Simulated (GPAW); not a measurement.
# Cost against accuracy in the optics of BaTiO3, part 2 of 2

How far do the settings move the optical read-outs of BaTiO3?

GPAW 26.7.0; DFT, LDA, plane-wave PAW (GPAW data sets), scalar-relativistic, RPA, optical limit.

So far. Step 6 (Scissors of 1.2 eV): ε∞ goes from 6.32 to 5.38 and the main peak goes from 3.96 to 5.16 eV, at about the same cost with the bands' step included (this step alone took 20 s, against 20 s). Step 6 (Scissors of 1.2 eV): The most distinct maxima of the Im ε (base run) lie at 3.94, 7.27 and 9.02 eV, the highest at 3.94 eV. 

## (7) Scissors of 1.6 eV (continued)

The runs together. Im ε against photon energy; read off at these points:

```
photon energy (eV)  base run  scissors of 1.6 eV
               0.0         0                   0
               1.0    0.0981              0.0280
               2.0     0.890              0.0721
               3.0      3.70               0.215
               3.3      5.24               0.438
               4.0      7.29                1.81
               5.0      3.77                4.86
               5.6      2.63                7.32
               6.0      3.17                6.05
               7.0      4.50                2.78
               7.3      4.94                2.69
               8.0      3.86                3.25
               9.0      4.85                4.72
              10.0      3.75                4.48
              11.0      2.55                3.66
              12.0      1.75                3.88
              13.0     0.951                2.44
```

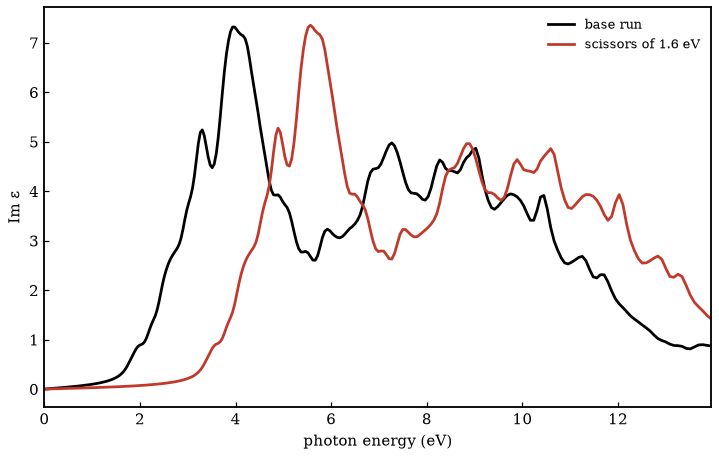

Im ε, plotted against photon energy.

ε∞ goes from 6.32 to 5.15 and the main peak goes from 3.96 to 5.56 eV, at about the same cost with the bands' step included (this step alone took 20 s, against 20 s).

## (8) Scissors of 2 eV

The input, df.py:

```python
from gpaw.response.df import DielectricFunction

df = DielectricFunction('full.gpw', frequencies={'type': 'nonlinear', 'domega0': 0.03, 'omega2': 8},
                        ecut=50,
                        eta=0.15,
                        nbands=68,
                        eshift=2.0,
                        txt='df.txt')
for direction in ['x']:
    df.get_dielectric_function(xc='RPA', direction=direction, filename=f'df_{direction}.csv')
```

Launch:

```sh
$ OMP_NUM_THREADS=1 python df.py
```

The log of the run:

```text
Using integrator: PointIntegrator
NonLinearFrequencyDescriptor(from 0.000 to 99.342 eV, 540 points)
Nonperiodic BCs:  [False False False]
Using integrator: PointIntegrator
NonLinearFrequencyDescriptor(from 0.000 to 99.342 eV, 540 points)
Nonperiodic BCs:  [False False False]

Calculating chi0 body with:
    Ground state adapter containing:
    Number of spins: 1
    Number of kpoints: 512
    Number of irreducible kpoints: 35
    Number of completely occupied states: 20
    Number of partially occupied states: 20

    Linear response parametrization:
    q_c: [0.0, 0.0, 0.0]
[...]
Calculating chi0 optical extensions with:
    Ground state adapter containing:
    Number of spins: 1
    Number of kpoints: 512
    Number of irreducible kpoints: 35
    Number of completely occupied states: 20
    Number of partially occupied states: 20

    Linear response parametrization:
    Number of frequency points: 540
    Planewave cutoff: 50.0
    Number of bands: 68
    Number of planewaves: 57
    Broadening (eta): 0.15
Integrating chi0 head and wings.

Symmetries of q_c:
    Direct symmetries (Uq -> q): 48
    Indirect symmetries (TUq -> q): 0
In total 48 allowed symmetries.

35 groups of equivalent kpoints. 93.1640625% reduction.

Integral kind: spectral function wings
```

It took 20 s on 1 thread of Arm Neoverse V1, shared host; peak memory 0.36 GiB.

Read-outs, printed or worked out from the files:

| Property | Result |
| --- | --- |
| electronic dielectric constant ε∞, mean over x, y and z (by symmetry where fewer were run) | 4.948 |
| main peak of Im epsilon, first axis | 5.966 eV |

The Im ε has structure finer than the step of the table below, so its rows give means over 1 eV, whole bins alone (the curve runs from 0 to 14.0 eV). Peaks (eV: height): base run 3.9: 7.32, 7.3: 4.98, 9.0: 4.87; scissors of 2 eV 6.0: 7.36, 9.3: 4.97, 11.0: 4.85.

The runs together. The Im ε by photon energy; means over each step:

```
photon energy (eV)  base run  scissors of 2 eV
                 1     0.110            0.0229
                 2     0.959            0.0565
                 3      3.75             0.143
                 4      6.36             0.986
                 5      3.72              3.77
                 6      3.03              6.40
                 7      4.38              3.75
                 8      4.17              3.04
                 9      4.32              4.39
                10      3.75              4.18
                11      2.72              4.33
                12      1.82              3.75
                13     0.990              2.73
```

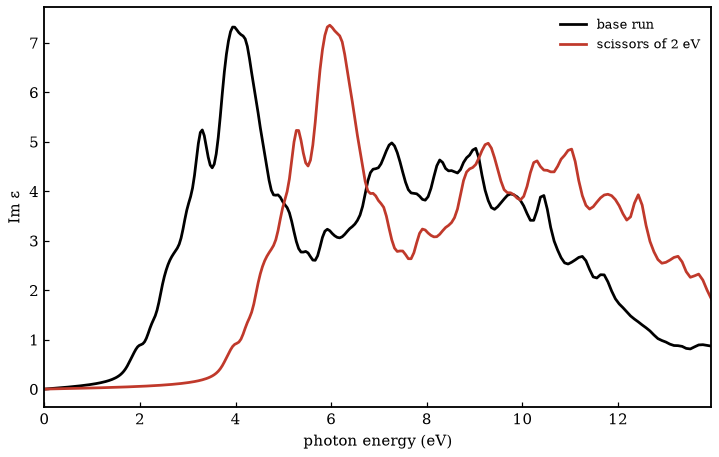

Im ε, plotted against photon energy.

ε∞ goes from 6.32 to 4.95 and the main peak goes from 3.96 to 5.97 eV, at about the same cost with the bands' step included (this step alone took 20 s, against 20 s).

## (9) Runs side by side

Times include the step that made the bands; memory is that of the last step alone.

Times are for 1 thread of Arm Neoverse V1, shared host. The runs compared:

```
no.                       run  electronic dielectric constant ε∞, mean over x, y and z (by symmetry where fewer were run)  main peak of Im epsilon, first axis (eV)     time  memory (GiB)
  1  dielectric function, RPA                                                                                       6.321                                     3.957  2.8 min          0.36
  2        scissors of 0.4 eV                                                                                       5.954                                     4.358  2.8 min          0.36
  3        scissors of 0.8 eV                                                                                       5.644                                     4.760  2.8 min          0.36
  4        scissors of 1.2 eV                                                                                       5.380                                     5.162  2.8 min          0.36
  5        scissors of 1.6 eV                                                                                       5.151                                     5.565  2.8 min          0.36
  6          scissors of 2 eV                                                                                       4.948                                     5.966  2.8 min          0.36
```

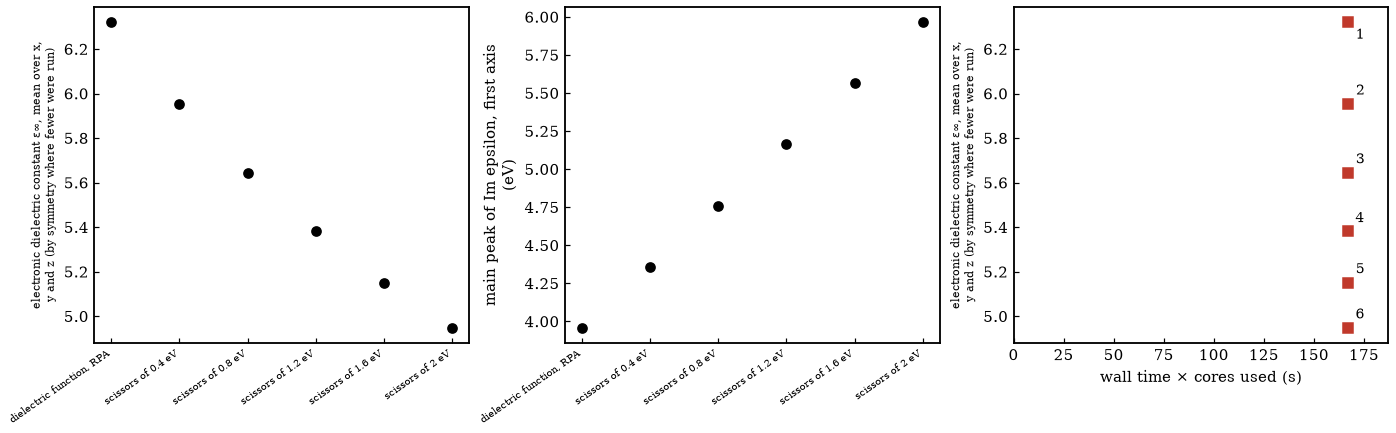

The series as plots; the last panel sets the first result against cost, with the runs numbered as in the table.

## (10) Results

| Property | Result |
| --- | --- |
| electronic dielectric constant ε∞, mean over x, y and z (by symmetry where fewer were run) (RPA) | 6.32 |
| main peak of Im epsilon, first axis | 3.96 eV |

**Reading.** ε∞ moves most in “scissors of 2 eV” (-22 %), “scissors of 1.6 eV” (-19 %) and “scissors of 1.2 eV” (-15 %). On the mesh the gap is 1.69 eV and the least direct gap 1.83 eV, so on this mesh the band edges lie at different points. Across the runs of step 9 the electronic dielectric constant ε∞, mean over x, y and z (by symmetry where fewer were run) runs from 4.95 (scissors of 2 eV) to 6.32 (dielectric function, RPA). Excitons and phonon-assisted transitions are missing; LDA gaps are as a rule too small, which pulls the onset down and ε∞ up. Spin-orbit coupling is left out although heavy atoms are present. The sum runs over mesh points, so small or evenly spaced maxima can still be ripples of the mesh. In this version of GPAW the matrix elements of the optical limit are incomplete, which can lower ε − 1 by up to a tenth where first-row anions or d states rule, and shift it by more in d metals.

[Machine, clock and banner lines and Python warnings are left out of the logs.]

[Logs are printed without paths, hosts, clocks, repeated set-up lines and the standing remarks that a program may print on its own settings, such as how far it seeks lower states.]

[Hosts, paths, dates, database ids (printed as entryN), source tags and the programs' standing remarks are cut or masked in the printed files.]
